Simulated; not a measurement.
# Single-point calculation of CH$_{4}$F$_{2}$S

- system: CH$_{4}$F$_{2}$S, SMILES S.FCF
- method: RKS HSE06 (plane-wave form)-D4/def2-TZVPPD

The geometry is a complex of two molecules. The geometry comes from this level: PBE0-D4/def2-TZVP.

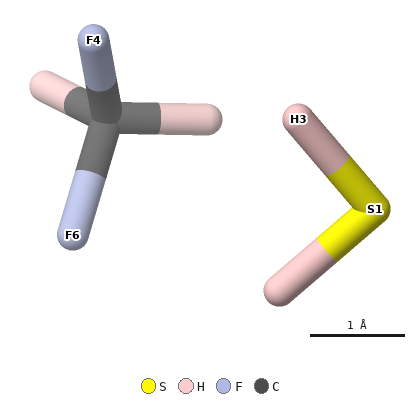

Fig. 1: The structure (stick view, seen at a tilt; atoms are numbered from 1 in the order of the input). Bond lengths as drawn: C–F 1.35 Å, C–H 1.09 Å and H–S 1.34 Å.

## Input file
```yaml
crystal:
  periodic: [false, false, false]
  atoms:
    - {symbol: S, position_ang: [-0.581758, -0.125207, -2.353396]}
    - {symbol: H, position_ang: [-0.398610, -1.240950, -1.630051]}
    - {symbol: H, position_ang: [0.602803, 0.374460, -1.968133]}
    - {symbol: F, position_ang: [1.175712, 0.725117, 0.713406]}
    - {symbol: C, position_ang: [0.017409, 0.241221, 1.221689]}
    - {symbol: F, position_ang: [0.029831, -1.107089, 1.095156]}
    - {symbol: H, position_ang: [-0.030404, 0.492641, 2.284241]}
    - {symbol: H, position_ang: [-0.814784, 0.639807, 0.637087]}
basis:
  gaussian: {orbitals: "def2-TZVPPD.json"}
hamiltonian: {xc: hse06, dispersion: d4}
```

Machine: 4 threads of Arm Neoverse V1, 23 GiB of memory available, shared host.

Launched with:
```bash
dft run in.yaml --threads 4 --pin off --events-out ev --progress --plain --max-ram 9574MiB
```

## Log
```
Functional definition: HSE06
  name "HSE06"
  cite "Heyd, Scuseria & Ernzerhof, J. Chem. Phys. 118, 8207 (2003) doi:10.1063/1.1564060"
  cite "Krukau, Vydrov, Izmaylov & Scuseria, J. Chem. Phys. 125, 224106 (2006) doi:10.1063/1.2404663"
  cite "Heyd & Scuseria, J. Chem. Phys. 120, 7274 (2004) doi:10.1063/1.1668634"
  cite "Ernzerhof & Perdew, J. Chem. Phys. 109, 3313 (1998) doi:10.1063/1.476928"
  cite "Perdew, Burke & Ernzerhof, Phys. Rev. Lett. 77, 3865 (1996) doi:10.1103/PhysRevLett.77.3865"
  parent pbe
  parameter a = 0.25
  parameter omega = 0.11/bohr
  # The whole range is PBE's own exchange, as in plane waves. The composition of these papers is wPBEh.
  exchange = pbe_x - a*pbe_x_sr(omega) + a*exact_x_sr(omega)
  correlation = pbe_c
1160 factors; their error is unknown
97 factors; integrals over basis functions are off by at most 1.9e-5 eV
mean field evaluation 1: about -17362.0193 eV, gradient 3.1e1 eV
mean field evaluation 2: about -17361.9156 eV, gradient 3.5e1 eV
mean field evaluation 4: about -17363.6830 eV, gradient 1.6e0 eV
mean field evaluation 8: about -17363.6866 eV, gradient 5.5e-2 eV
mean field evaluation 16: about -17363.7206 eV, gradient 5.5e-5 eV
mean field -17363.72057233 eV, -638.1049614806 hartree, gradient 5.5e-5 eV, S^2 0.000000; 0 other end points of the search recorded, 0 dependent functions left out
reference -17363.72063870 eV, -638.1049639197 hartree; 22, 22 occupied and 214, 214 virtual orbitals, 1160 factors
Total energy: -17363.79631962 eV, -638.1077451421 hartree
```

## Results in brief

| quantity | value |
| --- | --- |
| outcome | converged |
| total energy | −17363.7963 eV |
| mean-field energy | −17363.7206 eV |
| dispersion energy | −0.0757 eV |
| SCF solution under orbital rotations | stable |
| wall time | 2.1 s (CPU time 7.5 s) |
| peak memory | 0.46 GiB |
